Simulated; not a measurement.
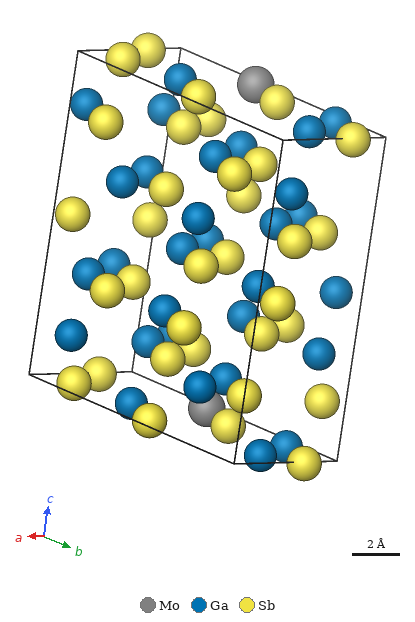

**Figure 1.** The structure as given in the input (spheres-only view of the cell of the calculation, seen at an oblique angle). An atom can appear more than once, as a periodic image.

# Run report: Ga23Sb24Mo, single-point calculation (part 1 of 2)

System: Ga23Sb24Mo (defect cell, 48 atoms in the cell).
Method: DFT PBE, scalar-relativistic, plane waves, PAW, spin-polarised.

The structure derives from a Materials Project entry.

## Input
```yaml
crystal:
  lattice:
    - [6.480779, -3.741679, 7.132965]
    - [-6.480779, 3.741679, 7.132965]
    - [-6.480779, -11.225038, -7.132964]
  atoms:
    - { symbol: Mo, position: [0.0854489291, 0.4080692519, 0.0003193441], spin: 1.33 }
    - { symbol: Ga, position: [0.5838582886, 0.9194394719, 0.0002714865] }
    - { symbol: Ga, position: [0.7480477456, 0.5830914648, 0.8326110423], spin: 0.02 }
    - { symbol: Ga, position: [0.2541041925, 0.0838914474, 0.8350212597], spin: 0.01 }
    - { symbol: Ga, position: [0.4191373687, 0.7534535838, 0.668365865] }
    - { symbol: Ga, position: [0.9151026116, 0.2540713944, 0.6644382734], spin: 0.01 }
    - { symbol: Ga, position: [0.082875089, 0.9187826227, 0.4991724323] }
    - { symbol: Ga, position: [0.5838296322, 0.419620855, 0.5010830763] }
    - { symbol: Ga, position: [0.7509923561, 0.0853340318, 0.3321227177] }
    - { symbol: Ga, position: [0.2508833075, 0.5900138228, 0.336144183], spin: 0.01 }
    - { symbol: Ga, position: [0.419246594, 0.2491638475, 0.1652574359], spin: 0.01 }
    - { symbol: Ga, position: [0.9155466577, 0.75056678, 0.1676138449], spin: 0.02 }
    - { symbol: Ga, position: [0.1606188559, 0.8335348934, 9.63014e-05], spin: 0.02 }
    - { symbol: Ga, position: [0.6690682715, 0.3329226393, 5.30817e-05], spin: 0.01 }
    - { symbol: Ga, position: [0.8355072162, -7.13566e-05, 0.8327034177], spin: 0.01 }
    - { symbol: Ga, position: [0.3311467661, 0.4997086582, 0.8342736004], spin: 0.02 }
    - { symbol: Ga, position: [0.4996440705, 0.1653250268, 0.6672380139], spin: 0.01 }
    - { symbol: Ga, position: [0.0010878924, 0.6664714719, 0.6661484265] }
    - { symbol: Ga, position: [0.1696156747, 0.3333322078, 0.5009370292] }
    - { symbol: Ga, position: [0.6687817182, 0.8323907239, 0.499266026] }
    - { symbol: Ga, position: [0.8324923975, 0.4981680077, 0.3329348419], spin: 0.01 }
    - { symbol: Ga, position: [0.3350067706, 0.0003701953, 0.3340161687] }
    - { symbol: Ga, position: [0.4968354418, 0.6655115931, 0.1658827246], spin: 0.02 }
    - { symbol: Ga, position: [0.0029102744, 0.1673258055, 0.1674613086], spin: 0.01 }
    - { symbol: Sb, position: [0.2604701382, 0.6001995479, 4.30952e-05], spin: -0.01 }
    - { symbol: Sb, position: [0.7725894166, 0.1052410353, 0.0001003623] }
    - { symbol: Sb, position: [0.9337111961, 0.770155374, 0.8313764391] }
    - { symbol: Sb, position: [0.4380799874, 0.2730104553, 0.8347614496] }
    - { symbol: Sb, position: [0.6053069549, 0.9381997318, 0.6666467431] }
    - { symbol: Sb, position: [0.1038029916, 0.4388434316, 0.6661136413] }
    - { symbol: Sb, position: [0.2704716467, 0.1047009754, 0.5000994426] }
    - { symbol: Sb, position: [0.7704079345, 0.6045777795, 0.5000679008] }
    - { symbol: Sb, position: [0.9387293751, 0.271623319, 0.3335331548] }
    - { symbol: Sb, position: [0.437798069, 0.7728009901, 0.3340955092] }
    - { symbol: Sb, position: [0.6034558046, 0.4383875434, 0.1654054157] }
    - { symbol: Sb, position: [0.102396719, 0.9388300033, 0.1687732089] }
    - { symbol: Sb, position: [0.3520153396, 0.0164442089, 0.0001911108] }
    - { symbol: Sb, position: [0.8633570212, 0.5190415689, 6.54303e-05], spin: -0.02 }
    - { symbol: Sb, position: [0.0230747347, 0.1871437206, 0.8312895373], spin: -0.02 }
    - { symbol: Sb, position: [0.5191881475, 0.6854502061, 0.8341851802] }
    - { symbol: Sb, position: [0.6860923587, 0.3523724153, 0.6666601835] }
    - { symbol: Sb, position: [0.1891307447, 0.8545484453, 0.6668973973] }
    - { symbol: Sb, position: [0.3553613214, 0.5215627977, 0.5009845535] }
    - { symbol: Sb, position: [0.8545783506, 0.020779194, 0.4995015497] }
    - { symbol: Sb, position: [0.0194864207, 0.6858938703, 0.3336025366] }
    - { symbol: Sb, position: [0.5223284886, 0.1877206012, 0.3333205636] }
    - { symbol: Sb, position: [0.6851997053, 0.8514186885, 0.1662718992] }
    - { symbol: Sb, position: [0.1920515307, 0.3562348166, 0.1693694953], spin: -0.02 }
magnetization:
  spin_polarized: true
basis:
  ecutwfc: 420
  fft_grid_basis: typed
kpoints:
  mp_grid: { grid: [1, 1, 1] }
hamiltonian:
  xc: pbe
  pseudopotentials: { kind: paw }
scf:
  occupations: { method: gaussian, width: 0.05 }
  n_extra_bands: 18
output:
  forces: true
  stress: false
  eigenvalues: true
  bader: false
  write_density: false
  volumetric_format: npy
  populations: true
  band_densities:
    - { e_range: [-0.25, 0.25] }
    - { e_range: [-1.2, 0.0] }
    - { e_range: [0.0, 1.2] }
    - { e_range: [-0.04, 0.26] }
    - { e_range: [-0.81, -0.35] }
    - { e_range: [0.43, 1.29] }
    - { e_range: [-1.68, -1.2] }
  dos:
    e_range: [-30, 8]
    de: 0.02
    method: { smearing: { sigma: 0.03, scheme: gaussian } }
    projected: { site_lists: { Ga: [Ga], Mo: [Mo], Sb: [Sb] } }
checkpoint:
  read: start.run
  write: ck
  compress: false
  write_wavefunctions: false
  write_every: 100000
```

Run on 8 threads of Arm Neoverse V2, 24 GiB of memory available, shared host.

Run as:
```bash
dft run input.yaml --threads 8 --pin off --max-ram 16384MiB --backend cpu --events-out ev --progress --plain --runs-dir out
```

## Log
```
Warning: the band count 355 (scf.n_extra_bands) hosts the net moment |M| = 1.4500 μB (N_el = 673) but caps the reachable moment at 2·n_bands − N_el = 37.0000 μB, below the 405 bands that the automatic rule leaves for it — a moment growing past the seed, or the majority channel's smearing tail, pins there with fewer empty majority states than that count leaves; raise or omit scf.n_extra_bands unless the cap is intended
Warning: checkpoint.read: spin seed differs: saved acc8edc649df…, current 12be142d1949…; the loaded state replaces the seed-built initial guess (but the starting_ns of a DFT+U solve that opens without the state's occupation matrices), so the run may converge into the producing seed's basin, or, where the symmetry group that follows from this deck's starting moments and starting_ns does not hold the saved magnetisation, lose that magnetisation at its first build. Where atoms have moved since the state was saved, this difference can also decide whether moments are moved with them. A self-consistent run of this deck without the state starts from its starting moments and, under a DFT+U term, its starting_ns
scf.n_extra_bands = 18 over 337 filled bands (N_el = 673.0): the run solves 355 bands
Engine: dft, aarch64-unknown-linux-gnu
Pseudopotentials: kind: paw
Pseudopotential: Mo, paw, valence charge 14, recommended cutoff 420 eV (normal), Mo.paw
Pseudopotential: Ga, paw, valence charge 13, recommended cutoff 420 eV (normal), Ga.paw
Pseudopotential: Sb, paw, valence charge 15, recommended cutoff 420 eV (normal), Sb.paw
Functional definition: PBE
  parameter kappa = 0.804
  parameter beta = 0.06672455060314922
  exchange = pbe_x(kappa = kappa, mu = beta*pi^2/3)
  correlation = pbe_c(beta = beta)
Crystal: 48 atoms, lattice volume = 1383.738 Å³
Basis set: ecut = 420 eV, 27057 PW (Γ), exchange–correlation on 144×144×200 points (8 copies of the dense FFT grid, shifted against one another)
Bands: 355, of which v1, the nominal top of the filled ones, is band 337 counted from 1 (336 counted from 0)
Symmetry: 1 space group operations
Space group: P1 (ITA 1), of the structure as read, at distance tolerance 1.1e-4 Å
Magnetic group: BNS 1.1 (UNI 1), of the structure as read, at distance tolerance 1.1e-4 Å
k-points: 1
Non-local potential: Mo, projectors of the file, l = 0: 3, l = 1: 2, l = 2: 2, l = 3: 1
Non-local potential: Ga, projectors of the file, l = 0: 2, l = 1: 2, l = 2: 3, l = 3: 1
Non-local potential: Sb, projectors of the file, l = 0: 2, l = 1: 2, l = 2: 2, l = 3: 2
PAW form: soft (Blöchl's): semilocal exchange-correlation on the pseudo side does not see the compensation charge
PAW one-centre angular grid: Mo, 590 points (default); XC on 64 Gauss nodes
PAW one-centre angular grid: Ga, 590 points (default); XC on 64 Gauss nodes
PAW one-centre angular grid: Sb, 590 points (default); XC on 64 Gauss nodes
Initial density: read from a saved state, or passed on in memory by an earlier SCF of this step, an earlier step, the calling program or the single point that the run made first
Stability of the state it starts from, as read at its close in the collinear treatment: not read negative (Ritz values of 1 − χ₀K, real part plus size of imaginary part, from 0.90 to 0.93, by its mixing steps under no symmetry); its run was given moments
Starting moments: Σ|m| = 1.59 μB on 19 of 48 sites; this step starts from the density that it was given
Initial wavefunctions: pseudopotential atomic-orbital guess
Functional: x = pbe(κ = 0.804, μ = 0.2195149727645171), c = pbe(β = 0.06672455060314922)
iter 1 solved again at ethr=9.88e-8 eV; its pass at ethr=3.10e-3 eV (dr2=6.65e-4 eV) is discarded
SCF iter   1: F=—  HF=-247597.247593 eV  |F-HF|=—  |Δ(HF+E_count)|=         —  Δρ=5.01e-7 (↑5.01e-7 ↓4.97e-7)  dr2=4.10e-8  dr2_m=3.34e-11  M=2.203 μB ∫|m|=2.769 μB  β_m=0.30  ethr=9.88e-8  ⟨swp⟩=3.5  Hψ=4783  notcnv=0
eigensolver tolerance schedule: the retry pair's looser diagonalisation over-reported the residual by 16241.61 of it (diagonalisation noise at 1.07 of the residual, at the tolerance the schedule requests for it); recorded, not acted on — ethr = c·dr2/N_el stays at c = 1.0e-1
preconditioner: auto → Kerker (q_TF=auto, 2.419 Å⁻¹)  [metal: Δε(μ)=0.018 eV  Ē_g=11.712 eV  σ=0.050 eV  W_gap=0.20  n_scr=316 (ndim 8)  ℏωp=20.6 eV  f_vac=0.075  D(μ)=21.85/eV (n_scr^D=108)]
spin=Collinear: Kerker preconditioning applied to the charge; magnetization (m = ρ↑ − ρ↓) channel mixes plain (no charge-response kernel on spin).
SCF iter   2: F=—  HF=-247597.248009 eV  |F-HF|=—  |Δ(HF+E_count)|=   4.16e-4  Δρ=3.24e-7 (↑3.24e-7 ↓3.14e-7)  dr2=3.05e-8  dr2_m=8.24e-12  M=2.203 μB ∫|m|=2.769 μB  β_m=0.40  ethr=6.09e-12  ⟨swp⟩=8.0  Hψ=3535  notcnv=0
SCF iter   3: F=-247597.248009 eV  HF=-247597.248009 eV  |F-HF|=2.62e-9  |Δ(HF+E_count)|=   5.15e-9  Δρ=2.57e-7 (↑2.57e-7 ↓2.52e-7)  dr2=1.94e-8  dr2_m=1.65e-12  M=2.203 μB ∫|m|=2.769 μB  ethr=4.53e-12  ⟨swp⟩=1.0  Hψ=1437  notcnv=0
SCF 1 converged in 3 iterations: F = -247597.248009 eV  dr2 = 1.94e-8
  greatest PAW one-centre occupation: 0.999 electrons in one spin orbital (limit 2), on the Mo atom at site 0 (counted from 0), in its partial waves of l = 0
NSCF: frozen V_eff on 1 k-points
SCF converged after 3 iterations
Magnetization: 2.2029 μB (337.6014 up, 335.3986 down)
Absolute magnetization: 2.7416 μB (∫|ρ↑−ρ↓|, with the PAW one-centre terms)
Spin contamination: 0.2453 ħ² per cell (⟨S²⟩ above its minimum at these occupations)
Per-site moments (μB) at R_I (Å): [(1.3329403122356873, 1.0786405402316592), (0.0012112433003772845, 1.0898049068746267), (0.016231206615471387, 1.0897015860909585), (0.013519678042541497, 1.0943121017174597), (0.0008970763044132214, 1.0887173511430257), (0.01026512061125647, 1.0835017259203972), (0.002243365035822869, 1.0855243062995137), (0.002266708078391102, 1.0856588472717674), (0.0008839659669699699, 1.088592228643172), (0.010251161672278542, 1.0834697702279128), (0.013480349956648369, 1.0942434101766652), (0.016289863977074354, 1.0897157860477207), (0.01773169864791335, 1.0936845856588502), (0.009629785198716974, 1.0857411452564125), (0.014693929060073094, 1.0825513460462786), (0.015567423084777907, 1.0889703175233625), (0.0061127839028718165, 1.0871041714899161), (0.004635049934942689, 1.0839099262245575), (0.004782870624596175, 1.0835077367963377), (0.0047905431108208755, 1.0834194211664592), (0.006112009888879216, 1.0871188662127016), (0.004636770148556819, 1.0839395683342936), (0.015537363917734005, 1.089083801475613), (0.01469666015379298, 1.0826474969143673), (-0.012187968555483483, 1.0823906056746289), (-0.0004868200953156805, 1.0857411452564125), (-0.0005485373504228281, 1.0825513460462786), (0.002291916599726539, 1.0889703175233625), (0.00227164821863324, 1.0871041714899161), (-0.00030614044286499765, 1.0839099262245575), (0.000174697022061086, 1.0835077367963377), (0.00018898109753297585, 1.0834194211664592), (0.0022466762935985877, 1.0871188662127016), (-0.0003277830401684679, 1.0839395683342936), (0.0022718966690518268, 1.089083801475613), (-0.0005402421791357452, 1.0826474969143673), (0.002743569349418822, 1.0898049068746267), (-0.021593413766985176, 1.0786405402316592), (-0.018537156297020792, 1.0813585538719663), (0.002241298773223514, 1.0897015860909585), (0.002995519952705728, 1.0835017259203972), (-0.0014415848251095457, 1.0887173511430257), (-0.0028353272465298784, 1.0856588472717674), (-0.0028048030204309796, 1.0855243062995137), (0.0029930397436038515, 1.0834697702279128), (-0.0014641601142042367, 1.088592228643172), (0.0022647726517294746, 1.0897157860477207), (-0.018516468275939436, 1.08130076217139)]
Free energy (F): -247597.248009 eV
Harris-Foulkes:  -247597.248009 eV  (|F-HF|=2.62e-9)
Internal energy: -247597.220694 eV  (E = F + TS)
E sigma→0 (E₀):  -247597.234352 eV
Entropy (-TS):   -0.027315 eV (-0.569 meV/atom)
Fermi energy:    7.870558 eV
--- Per-component energies (eV) ---
  E_band       = -6434.734663
  E_kinetic    = 8075.656258
  E_local      = -93497.736731  (includes V_loc(G=0)·N_el)
  E_nonlocal   = 18610.691556
  E_hartree    = 42865.678025
  E_xc         = -5089.466458
  E_vxc        = -3864.856924  (∫ρ·V_xc dr)
  E_paw        = -158763.259529  (= ΣΔE_a)
  E_vpaw       = -21489.827736  (= ΣTr[D̂ρ^β])
  E_aug_tail   = -0.002547  (compensation charges beyond the density's cutoff)
  E_ewald      = -59798.781268
  E_smearing   = -0.027315  (= −TS)
  E_closure    = -0.000000  (closes the sum)
  Σ components = -247597.248009   (vs F -247597.248009, Δ=0.00e0)
```

The run behind this (48 atoms in its input, 3 SCF iterations) took 34 s of wall time on 8 threads of Arm Neoverse V2. The machine was shared, and the program was a development build.
